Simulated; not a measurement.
**Cu: relaxing cell and atoms and elastic constants**

The task, for Cu: 2 runs in a chain (relaxing cell and atoms and elastic constants).

Method: DFT PBE, scalar-relativistic, plane waves, PAW.

**The experiment to reproduce.**

“Multiple origins of extra electron diffractions in fcc metals”, 2023, arxiv:2311.10326 quotes, for a bulk crystal of Cu at 300 K: lattice constant a 3.615 Å.

The results are compared with them further down.

### 1 The structure to begin with

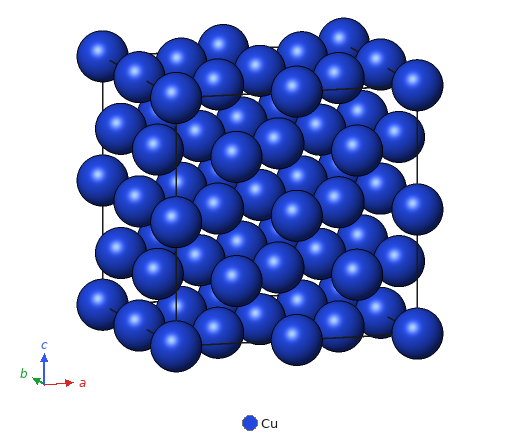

The starting structure, seen slightly off an axis (copper blue). Atoms on the faces are drawn again on the opposite ones.

Coordinates:

```
Cu
1.0
     7.22000    0.00000    0.00000
     0.00000    7.22000    0.00000
     0.00000    0.00000    7.22000
Cu
32
Direct
  0.50000 0.00000 0.00000
  0.75000 0.25000 0.00000
  0.75000 0.00000 0.25000
  0.00000 0.00000 0.00000
  0.25000 0.25000 0.00000
  0.50000 0.50000 0.00000
  0.75000 0.75000 0.00000
  0.25000 0.00000 0.25000
  0.50000 0.25000 0.25000
  0.75000 0.50000 0.25000
  0.50000 0.00000 0.50000
  0.75000 0.25000 0.50000
  0.75000 0.00000 0.75000
  0.00000 0.50000 0.00000
  0.25000 0.75000 0.00000
  0.00000 0.25000 0.25000
  0.25000 0.50000 0.25000
  0.50000 0.75000 0.25000
  0.00000 0.00000 0.50000
  0.25000 0.25000 0.50000
  0.50000 0.50000 0.50000
  0.75000 0.75000 0.50000
  0.25000 0.00000 0.75000
  0.50000 0.25000 0.75000
  0.75000 0.50000 0.75000
  0.00000 0.75000 0.25000
  0.00000 0.50000 0.50000
  0.25000 0.75000 0.50000
  0.00000 0.25000 0.75000
  0.25000 0.50000 0.75000
  0.50000 0.75000 0.75000
  0.00000 0.75000 0.75000
```

### 2 Relaxing cell and atoms: Cu, no spin

input.yaml reads:

```yaml
crystal:
  lattice:
    - [7.22, 0.0, 0.0]
    - [0.0, 7.22, 0.0]
    - [0.0, 0.0, 7.22]
  atoms:
    - { symbol: Cu, position: [0.5, 0.0, 0.0] }
    - { symbol: Cu, position: [0.75, 0.25, 0.0] }
    - { symbol: Cu, position: [0.75, 0.0, 0.25] }
    - { symbol: Cu, position: [0.0, 0.0, 0.0] }
    - { symbol: Cu, position: [0.25, 0.25, 0.0] }
    - { symbol: Cu, position: [0.5, 0.5, 0.0] }
    - { symbol: Cu, position: [0.75, 0.75, 0.0] }
    - { symbol: Cu, position: [0.25, 0.0, 0.25] }
    - { symbol: Cu, position: [0.5, 0.25, 0.25] }
    - { symbol: Cu, position: [0.75, 0.5, 0.25] }
    - { symbol: Cu, position: [0.5, 0.0, 0.5] }
    - { symbol: Cu, position: [0.75, 0.25, 0.5] }
    - { symbol: Cu, position: [0.75, 0.0, 0.75] }
    - { symbol: Cu, position: [0.0, 0.5, 0.0] }
    - { symbol: Cu, position: [0.25, 0.75, 0.0] }
    - { symbol: Cu, position: [0.0, 0.25, 0.25] }
    - { symbol: Cu, position: [0.25, 0.5, 0.25] }
    - { symbol: Cu, position: [0.5, 0.75, 0.25] }
    - { symbol: Cu, position: [0.0, 0.0, 0.5] }
    - { symbol: Cu, position: [0.25, 0.25, 0.5] }
    - { symbol: Cu, position: [0.5, 0.5, 0.5] }
    - { symbol: Cu, position: [0.75, 0.75, 0.5] }
    - { symbol: Cu, position: [0.25, 0.0, 0.75] }
    - { symbol: Cu, position: [0.5, 0.25, 0.75] }
    - { symbol: Cu, position: [0.75, 0.5, 0.75] }
    - { symbol: Cu, position: [0.0, 0.75, 0.25] }
    - { symbol: Cu, position: [0.0, 0.5, 0.5] }
    - { symbol: Cu, position: [0.25, 0.75, 0.5] }
    - { symbol: Cu, position: [0.0, 0.25, 0.75] }
    - { symbol: Cu, position: [0.25, 0.5, 0.75] }
    - { symbol: Cu, position: [0.5, 0.75, 0.75] }
    - { symbol: Cu, position: [0.0, 0.75, 0.75] }
scf:
  occupations: { method: gaussian, width: 0.1 }
output:
  forces: true
  stress: true
  eigenvalues: true
  write_density: true
  write_potential: true
  elf: true
  volumetric_format: npy
kpoints:
  mp_grid: { grid: [8, 8, 8] }
hamiltonian:
  xc: pbe
  pseudopotentials: { kind: paw, paw: { folder: soft_1 } }
relax:
  f_tol: 0.003
  max_steps: 60
  cell: { stress_tol: 0.02 }
```

The run is started by

```console
$ dft run input.yaml --threads 8 --pin off --max-ram 16384MiB --backend cpu --events-out ev --progress --plain --runs-dir out
```

Standard output:

```text
Warning: RAYON_NUM_THREADS=8 ignored (pool sized by the plan → 8); use --threads N
Engine: dft, x86_64-unknown-linux-gnu
Pseudopotentials: kind: paw
Pseudopotential: Cu, paw, valence charge 19, recommended cutoff 420 eV (normal), <dir>
Functional definition: PBE
  parameter kappa = 0.804
  parameter beta = 0.06672455060314922
  exchange = pbe_x(kappa = kappa, mu = beta*pi^2/3)
  correlation = pbe_c(beta = beta)
Crystal: 32 atoms, lattice volume = 376.367 Å³
Basis set: ecut = 420 eV, 7249 PW (Γ), exchange–correlation on 100×100×100 points (8 copies of the dense FFT grid, shifted against one another)
Bands: 365, of which v1, the nominal top of the filled ones, is band 304 counted from 1 (303 counted from 0)
Symmetry: 1536 space group operations
Space group: Fm-3m (ITA 225), of the structure as read, at distance tolerance 7.2e-5 Å
k-points: 35 of 512
Non-local potential: Cu, projectors of the file, l = 0: 3, l = 1: 2, l = 2: 3, l = 3: 1
PAW form: soft (Blöchl's): semilocal exchange-correlation on the pseudo side does not see the compensation charge
PAW one-centre angular grid: Cu, 590 points (default); XC on 64 Gauss nodes
Initial density: superposition of atomic densities (chi_scale 0.1, normalization cell)
Initial wavefunctions: pseudopotential atomic-orbital guess
Functional: x = pbe(κ = 0.804, μ = 0.2195149727645171), c = pbe(β = 0.06672455060314922)
SCF iter   1: F=—  HF=-212035.168673 eV  |F-HF|=—  |Δ(HF+E_count)|=         —  Δρ=2.68e-1  dr2=1.62e2  ethr=3.10e-3  ⟨swp⟩=5.0  Hψ=39646  notcnv=0  defer=64
preconditioner: auto → Kerker (q_TF=auto, 2.955 Å⁻¹)  [metal: Δε(μ)=0.004 eV  Ē_g=9.187 eV  σ=0.100 eV  W_gap=0.02  n_scr=170 (ndim 8)  ℏωp=35.9 eV  f_vac=0.000  D(μ)=14.86/eV (n_scr^D=122)]
SCF iter   2: F=—  HF=-212010.924483 eV  |F-HF|=—  |Δ(HF+E_count)|=    2.42e1  Δρ=7.22e-2  dr2=1.53e1  ethr=3.10e-3  ⟨swp⟩=2.0  Hψ=23651  notcnv=0  defer=1743
SCF iter   3: F=—  HF=-212006.704336 eV  |F-HF|=—  |Δ(HF+E_count)|=    4.22e0  Δρ=4.49e-2  dr2=6.04e0  ethr=2.52e-3  ⟨swp⟩=2.0  Hψ=14967  notcnv=0  defer=1786
SCF iter   4: F=—  HF=-212005.590035 eV  |F-HF|=—  |Δ(HF+E_count)|=    1.11e0  Δρ=8.79e-3  dr2=1.83e-1  ethr=9.94e-4  ⟨swp⟩=2.0  Hψ=17112  notcnv=0  defer=1788
SCF iter   5: F=—  HF=-212005.855154 eV  |F-HF|=—  |Δ(HF+E_count)|=   2.65e-1  Δρ=1.55e-3  dr2=5.33e-3  ethr=3.00e-5  ⟨swp⟩=2.0  Hψ=21183  notcnv=0  defer=1794
SCF iter   6: F=—  HF=-212005.865576 eV  |F-HF|=—  |Δ(HF+E_count)|=   1.04e-2  Δρ=4.77e-4  dr2=6.58e-4  ethr=8.77e-7  ⟨swp⟩=2.6  Hψ=21304  notcnv=0  defer=1794
SCF iter   7: F=—  HF=-212005.865703 eV  |F-HF|=—  |Δ(HF+E_count)|=   1.27e-4  Δρ=9.36e-5  dr2=2.35e-5  ethr=1.08e-7  ⟨swp⟩=2.9  Hψ=23593  notcnv=0  defer=1794
SCF iter   8: F=—  HF=-212005.864429 eV  |F-HF|=—  |Δ(HF+E_count)|=   1.27e-3  Δρ=1.28e-5  dr2=4.34e-7  ethr=3.86e-9  ⟨swp⟩=1.2  Hψ=11006  notcnv=0  defer=1794
SCF iter   9: F=-212005.864429 eV  HF=-212005.864429 eV  |F-HF|=2.33e-9  |Δ(HF+E_count)|=   4.43e-8  Δρ=1.51e-6  dr2=4.10e-9  ethr=1.64e-11  ⟨swp⟩=10.9  Hψ=82081  notcnv=0
SCF 1 converged in 9 iterations: F = -212005.864429 eV  dr2 = 4.10e-9
relax step   1: F+E_penalty+E_count = -212005.86442919 eV  Δ(F+E_penalty+E_count) = +0.000e0 eV  max|allowed force component| = 5.053e-28 eV/Å  Δτ_max = 0.0000 Å  P = +2.274 GPa  Ω = 376.367 Å³  (9 SCF iters, dr2 threshold 1.00e-7 eV, accepted)
[... 13 lines left out ...]
relax step   2: F+E_penalty+E_count = -212005.89392025 eV  Δ(F+E_penalty+E_count) = -2.949e-2 eV  max|allowed force component| = 7.656e-29 eV/Å  Δτ_max = 0.0000 Å  P = +1.067 GPa  Ω = 379.430 Å³  energy of the carried Pulay correction = -2.349e-3 eV  (6 SCF iters, dr2 threshold 3.20e-6 eV, accepted)
[... 11 lines left out ...]
relax step   3: F+E_penalty+E_count = -212005.90119657 eV  Δ(F+E_penalty+E_count) = -7.276e-3 eV  max|allowed force component| = 8.207e-28 eV/Å  Δτ_max = 0.0000 Å  P = +0.033 GPa  Ω = 382.179 Å³  energy of the carried Pulay correction = -4.441e-3 eV  (6 SCF iters, dr2 threshold 2.85e-6 eV, accepted)
[... 10 lines left out ...]
relax step   4: F+E_penalty+E_count = -212005.90113942 eV  Δ(F+E_penalty+E_count) = +5.715e-5 eV  max|allowed force component| = 6.504e-29 eV/Å  Δτ_max = 0.0000 Å  P = +0.001 GPa  Ω = 382.266 Å³  energy of the carried Pulay correction = -4.508e-3 eV  (6 SCF iters, dr2 threshold 2.66e-9 eV, accepted)
[... 11 lines left out ...]
relax step   5: F+E_penalty+E_count = -212005.90522931 eV  Δ(F+E_penalty+E_count) = -4.090e-3 eV  max|allowed force component| = 7.267e-29 eV/Å  Δτ_max = 0.0000 Å  P = -0.012 GPa  Ω = 382.266 Å³  stress off target by 1.18e-2 GPa  SCF on the basis re-selected at this cell (its energy is not comparable with the rows above)  (8 SCF iters)
basis re-selected at this cell: Δ(F+E_penalty+E_count) = -4.090e-3 eV, ΔP = -0.012 GPa vs the last step (what re-selecting the basis moved, of the pressure what is left beyond the Pulay correction that the steps carried, after the strain that the cell walked since its last selection, with what the two solves' SCF thresholds leave and, on support functions, any second-order correction that the steps lacked; it is no measure of the basis error at this ecutwfc). This SCF's stress stands 1.18e-2 GPa from its target on what of the cell is left free (relax.cell.stress_tol is 2.00e-2 GPa) and its largest allowed force component is 7.27e-29 eV/Å (relax.f_tol is 3.00e-3 eV/Å): within both
SCF converged after 8 iterations
Free energy (F): -212005.905229 eV
Harris-Foulkes:  -212005.905229 eV  (|F-HF|=5.82e-11)
Internal energy: -212005.860161 eV  (E = F + TS)
E sigma→0 (E₀):  -212005.882695 eV
Entropy (-TS):   -0.045069 eV (-1.408 meV/atom)
Fermi energy:    16.145625 eV
--- Per-component energies (eV) ---
  E_band       = -11879.054898
  E_kinetic    = 8369.331489
  E_local      = -144806.635391  (includes V_loc(G=0)·N_el)
  E_nonlocal   = 28475.655115
  E_hartree    = 61324.991625
  E_xc         = -2205.354395
  E_vxc        = -2847.537222  (∫ρ·V_xc dr)
  E_paw        = -58077.445746  (= ΣΔE_a)
  E_vpaw       = -23719.880926  (= ΣTr[D̂ρ^β])
  E_aug_tail   = 0.027390  (compensation charges beyond the density's cutoff)
  E_ewald      = -105086.430247
  E_smearing   = -0.045069  (= −TS)
  E_closure    = 0.000000  (closes the sum)
  Σ components = -212005.905229   (vs F -212005.905229, Δ=0.00e0)
--- Forces (eV/Å), atoms counted from 1 ---
  atom   1  Cu    -0.00000000     0.00000000    -0.00000000
  atom   2  Cu    -0.00000000    -0.00000000     0.00000000
  atom   3  Cu    -0.00000000     0.00000000    -0.00000000
  atom   4  Cu     0.00000000     0.00000000     0.00000000
  atom   5  Cu    -0.00000000    -0.00000000     0.00000000
  atom   6  Cu     0.00000000     0.00000000    -0.00000000
  atom   7  Cu     0.00000000    -0.00000000     0.00000000
  atom   8  Cu     0.00000000    -0.00000000    -0.00000000
  atom   9  Cu    -0.00000000    -0.00000000    -0.00000000
  atom  10  Cu    -0.00000000    -0.00000000    -0.00000000
  atom  11  Cu    -0.00000000     0.00000000    -0.00000000
  atom  12  Cu    -0.00000000     0.00000000     0.00000000
  atom  13  Cu     0.00000000    -0.00000000    -0.00000000
  atom  14  Cu    -0.00000000    -0.00000000     0.00000000
  atom  15  Cu     0.00000000    -0.00000000     0.00000000
  atom  16  Cu    -0.00000000    -0.00000000     0.00000000
  atom  17  Cu     0.00000000     0.00000000     0.00000000
  atom  18  Cu     0.00000000     0.00000000    -0.00000000
  atom  19  Cu    -0.00000000    -0.00000000    -0.00000000
  atom  20  Cu    -0.00000000    -0.00000000    -0.00000000
  atom  21  Cu     0.00000000    -0.00000000    -0.00000000
  atom  22  Cu    -0.00000000     0.00000000     0.00000000
  atom  23  Cu    -0.00000000    -0.00000000     0.00000000
  atom  24  Cu    -0.00000000    -0.00000000    -0.00000000
  atom  25  Cu    -0.00000000     0.00000000    -0.00000000
  atom  26  Cu    -0.00000000     0.00000000    -0.00000000
  atom  27  Cu    -0.00000000     0.00000000    -0.00000000
  atom  28  Cu    -0.00000000    -0.00000000    -0.00000000
  atom  29  Cu    -0.00000000     0.00000000     0.00000000
  atom  30  Cu     0.00000000    -0.00000000    -0.00000000
  atom  31  Cu     0.00000000     0.00000000    -0.00000000
  atom  32  Cu    -0.00000000     0.00000000    -0.00000000
  max |Σ_I F_I| component: 4.22e-28 eV/Å
--- Stress (GPa, compression-positive) ---
       -0.011796       0.000000       0.000000
        0.000000      -0.011796      -0.000000
        0.000000      -0.000000      -0.011796
  P = ⅓ Tr σ = -0.0118 GPa (-0.118 kbar)
--- Band table (eV; the first three rows and the last of 35) ---
  k-point 0: bands = ["-96.4355", "-96.4266", "-96.4266", "-96.4266", "-96.4266", "-96.4266", "-96.4266", "-96.4222", "-96.4222", "-96.4222", "-96.4222", "-96.4222", "-96.4222", "-96.4222", "-96.4222", "-96.4222", "-96.4222", "-96.4222", "-96.4222", "-96.4222", "-96.4222", "-96.4222", "-96.4222", "-96.4177", "-96.4177", "-96.4177", "-96.4177", "-96.4177", "-96.4177", "-96.4177", "-96.4177", "-96.4177", "-53.8528", "-53.8528", "-53.8528", "-53.8528", "-53.8478", "-53.8478", "-53.8478", "-53.8239", "-53.8239", "-53.8239", "-53.8239", "-53.8239", "-53.8239", "-53.8239", "-53.8239", "-53.8239", "-53.8239", "-53.8239", "-53.8239", "-53.8187", "-53.8187", "-53.8187", "-53.8187", "-53.8187", "-53.8187", "-53.8187", "-53.8187", "-53.8187", "-53.8187", "-53.8187", "-53.8187", "-53.7995", "-53.7995", "-53.7995", "-53.7995", "-53.7995", "-53.7995", "-53.7943", "-53.7943", "-53.7943", "-53.7943", "-53.7943", "-53.7943", "-53.7943", "-53.7943", "-53.7943", "-53.7943", "-53.7943", "-53.7943", "-53.7901", "-53.7901", "-53.7901", "-53.7901", "-53.7901", "-53.7901", "-53.7897", "-53.7897", "-53.7897", "-53.7897", "-53.7897", "-53.7897", "-53.7699", "-53.7699", "-53.7699", "-53.7699", "-53.7699", "-53.7699", "-53.7699", "-53.7699", "-53.7699", "-53.7699", "-53.7699", "-53.7699", "-53.7658", "-53.7658", "-53.7658", "-53.7658", "-53.7658", "-53.7658", "-53.7658", "-53.7658", "-53.7658", "-53.7658", "-53.7658", "-53.7658", "-53.7658", "-53.7658", "-53.7658", "-53.7658", "-53.7658", "-53.7658", "-53.7658", "-53.7658", "-53.7503", "-53.7503", "-53.7503", "6.7952", "9.5387", "9.5387", "9.5387", "9.5387", "9.5387", "9.5387", "11.0842", "11.0842", "11.0842", "11.0842", "11.2953", "11.2953", "11.2953", "11.4373", "11.4373", "11.4373", "11.4373", "11.4373", "11.4373", "11.4373", "11.4373", "11.4373", "11.4373", "11.4373", "11.4373", "11.7574", "11.7574", "11.7574", "12.0329", "12.0329", "12.0329", "12.0329", "12.0329", "12.0329", "12.4315", "12.4315", "12.4315", "12.4315", "12.4315", "12.4315", "12.6346", "12.6346", "12.6346", "12.6346", "12.6346", "12.6346", "12.6346", "12.6346", "12.6346", "12.6346", "12.6346", "12.6346", "12.6402", "12.6402", "12.6402", "12.6402", "12.6402", "12.6402", "12.6402", "12.6402", "12.6402", "12.6402", "12.6402", "12.6402", "12.8470", "12.8470", "12.8470", "12.8470", "12.8470", "12.8470", "12.8470", "12.8470", "12.8470", "12.8470", "12.8470", "12.8470", "13.1106", "13.1106", "13.1106", "13.1106", "13.1106", "13.1106", "13.1106", "13.1106", "13.1437", "13.1437", "13.1437", "13.5011", "13.5011", "13.5011", "13.5011", "13.5011", "13.5011", "13.6391", "13.6391", "13.6391", "13.6391", "13.6391", "13.6391", "13.6391", "13.6391", "13.6391", "13.6391", "13.6391", "13.6391", "13.8014", "13.8014", "13.8014", "13.8014", "13.8014", "13.8014", "13.8014", "13.8014", "13.8014", "13.8014", "13.8014", "13.8014", "13.9203", "13.9203", "13.9203", "13.9203", "13.9203", "13.9203", "13.9622", "13.9622", "13.9622", "13.9622", "13.9622", "13.9622", "13.9622", "13.9622", "13.9622", "13.9622", "13.9622", "13.9622", "13.9624", "13.9624", "14.2334", "14.2334", "14.2334", "14.2334", "14.2334", "14.2334", "14.5102", "14.5102", "14.5102", "14.5283", "14.5283", "14.5283", "14.5283", "14.5283", "14.5283", "14.5283", "14.5283", "14.6706", "14.6706", "14.6706", "14.6706", "14.6706", "14.6706", "14.6714", "14.6714", "14.6714", "14.6714", "14.6714", "14.6714", "15.0934", "15.0934", "15.0934", "15.0934", "15.8155", "15.8155", "15.8155", "15.8155", "15.8155", "15.8155", "15.8155", "15.8155", "15.8155", "15.8155", "15.8155", "15.8155", "17.5685", "17.5685", "17.5685", "19.8019", "19.8019", "19.8019", "19.8019", "22.2478", "22.2478", "22.2478", "22.2478", "22.2478", "22.2478", "22.2478", "22.2478", "22.2478", "22.2478", "22.2478", "22.2478", "23.1310", "23.1310", "23.1310", "24.3546", "24.3546", "24.3546", "24.3546", "24.3546", "24.3546", "24.7583", "24.7583", "24.7583", "24.7583", "24.7583", "24.7583", "25.7283", "25.7283", "25.7283", "25.7283", "25.7283", "25.7283", "25.7283", "25.7283", "25.7283", "25.7283", "25.7283", "25.7283", "26.8936", "26.8936", "26.8936", "26.8936", "26.8936", "26.8936", "26.8936", "26.8936"]
[... 3 lines left out ...]
--- Relaxed structure (4 steps of the walk, 4 accepted, 1 SCFs on fresh bases) ---
  F+E_penalty+E_count = -212005.90522931 eV   max|allowed force component| = 7.267e-29 eV/Å   (the final SCF, on the basis selected at the relaxed cell)
  cell:  # Å, volume = 382.2662 Å³
    - [7.257526261089194, 8.163330232091453e-33, -2.09234859794765e-33]
    - [8.163330232091453e-33, 7.257526261089194, 9.744691435736653e-34]
    - [-2.09234859794765e-33, 9.744691435736653e-34, 7.257526261089194]
  atoms:
    - { symbol: Cu, position: [0.5, 6.208520486331113e-36, 9.301926672416098e-37] }
    - { symbol: Cu, position: [0.75, 0.25, 1.069124594206325e-36] }
    - { symbol: Cu, position: [0.75, 3.290950020052229e-36, 0.25] }
    - { symbol: Cu, position: [-4.194007545339761e-36, 6.486384340296504e-36, 1.6595852838433275e-36] }
    - { symbol: Cu, position: [0.25, 0.25, -7.369904563539604e-37] }
    - { symbol: Cu, position: [0.5, 0.5, 3.8477631335941446e-36] }
    - { symbol: Cu, position: [0.75, 0.75, 7.217947768155449e-37] }
    - { symbol: Cu, position: [0.25, 4.680269289728375e-36, 0.25] }
    - { symbol: Cu, position: [0.5, 0.25, 0.25] }
    - { symbol: Cu, position: [0.75, 0.5, 0.25] }
    - { symbol: Cu, position: [0.5, 1.7626988234030064e-36, 0.5] }
    - { symbol: Cu, position: [0.75, 0.25, 0.5] }
    - { symbol: Cu, position: [0.75, -5.991439350702154e-37, 0.75] }
    - { symbol: Cu, position: [-2.697884356792513e-35, 0.5, 2.8057736813536272e-36] }
    - { symbol: Cu, position: [0.25, 0.75, 6.523288133437073e-37] }
    - { symbol: Cu, position: [-1.308565087116748e-35, 0.25, 0.25] }
    - { symbol: Cu, position: [0.25, 0.5, 0.25] }
    - { symbol: Cu, position: [0.5, 0.75, 0.25] }
    - { symbol: Cu, position: [-1.391924243302568e-35, 7.901753346350536e-37, 0.5] }
    - { symbol: Cu, position: [0.25, 0.25, 0.5] }
    - { symbol: Cu, position: [0.5, 0.5, 0.5] }
    - { symbol: Cu, position: [0.75, 0.75, 0.5] }
    - { symbol: Cu, position: [0.25, 1.3459030425144842e-36, 0.75] }
    - { symbol: Cu, position: [0.5, 0.25, 0.75] }
    - { symbol: Cu, position: [0.75, 0.5, 0.75] }
    - { symbol: Cu, position: [-3.559262303985436e-35, 0.75, 0.25] }
    - { symbol: Cu, position: [-1.9476519511672685e-35, 0.5, 0.5] }
    - { symbol: Cu, position: [0.25, 0.75, 0.5] }
    - { symbol: Cu, position: [-2.558952429823115e-35, 0.25, 0.75] }
    - { symbol: Cu, position: [0.25, 0.5, 0.75] }
    - { symbol: Cu, position: [0.5, 0.75, 0.75] }
    - { symbol: Cu, position: [-3.114680137689105e-35, 0.75, 0.75] }
```

Run time: 2.7 min. Hardware: 8 threads of Intel Xeon Platinum 8488C (Sapphire Rapids), shared host; peak memory 7 GiB.

The steps of the relaxation:

```
step  energy from step 1 (eV/cell)  largest force component (eV/Å)  pressure (GPa)  volume (Å³)
   1                        0.0000                          0.0000            2.27       376.37
   2                       -0.0295                          0.0000            1.07       379.43
   3                       -0.0368                          0.0000            0.03       382.18
   4                       -0.0367                          0.0000            0.00       382.27
   5                       -0.0408                          0.0000           -0.01       382.27
```

Step 1 is the start. Step 5 repeats the geometry before it on a plane-wave basis chosen anew for that cell, so its energy need not be comparable with the rows above.

|  | before | after | change |
| --- | --- | --- | --- |
| a (Å) | 7.220 | 7.258 | +0.5 % |
| b (Å) | 7.220 | 7.258 | +0.5 % |
| c (Å) | 7.220 | 7.258 | +0.5 % |
| volume (Å³/atom) | 11.76 | 11.95 | +1.6 % |
| shortest distance (Å) | 2.553 | 2.566 | +0.5 % |
| space group (0.01 Å) | Fm-3m | Fm-3m | same |

Forces and stress were held to the start's 1536 operations: a distortion of lower symmetry was not tested.

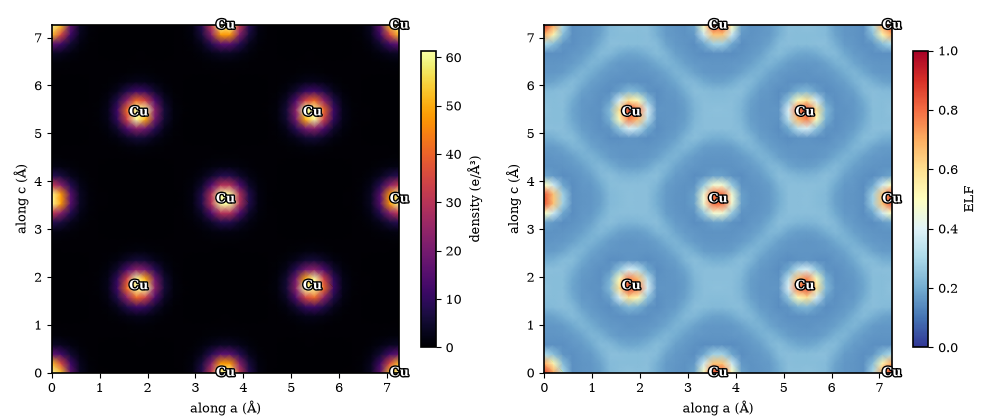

Density (left) and ELF (right) in a lattice plane of the grid's cell (edges 7.26 and 7.26 Å, at 0.000 of the third edge), which holds Cu. Only atoms in the plane are labelled; the density scale stops at 61.41 e/Å³. Both are smooth fields of the valence electrons: close to the nuclei they are not physical.

[end of part 1 of 2]
